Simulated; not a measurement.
# Ta₂Co₄O₉: which moments are parallel?

Ta₂Co₄O₉ in the trigonal space group P3̄c1. Collinear spins, PBEsol+U. Red arrows stand for moments up, blue ones for moments down; the arrows' direction in space is only a way to draw them. Other atoms are drawn small. Thin lines mark a cell that repeats in the calculation.

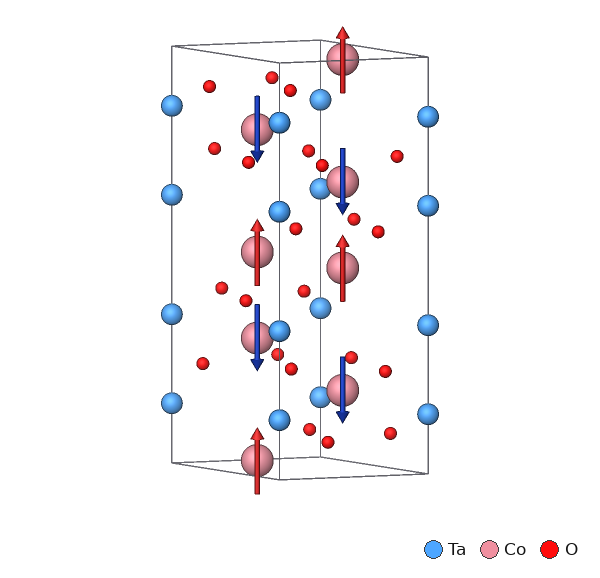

The Co atoms carry 2.54 μB each, as the program attributes them to the atoms. Counted once each, as many moments point up as down, so the order is antiferromagnetic. Whether this order is the lowest in energy takes runs of other orders to tell.

Cost of the run (SCF, PBEsol+U, spin-polarised, Ta2Co4O9, 30 atoms, k-mesh 8×8×2, cutoff 420 eV): 2.8 s of wall time on 1 × NVIDIA GB200 (shared by up to 2 runs) with 32 threads of Arm Neoverse V2, shared host.
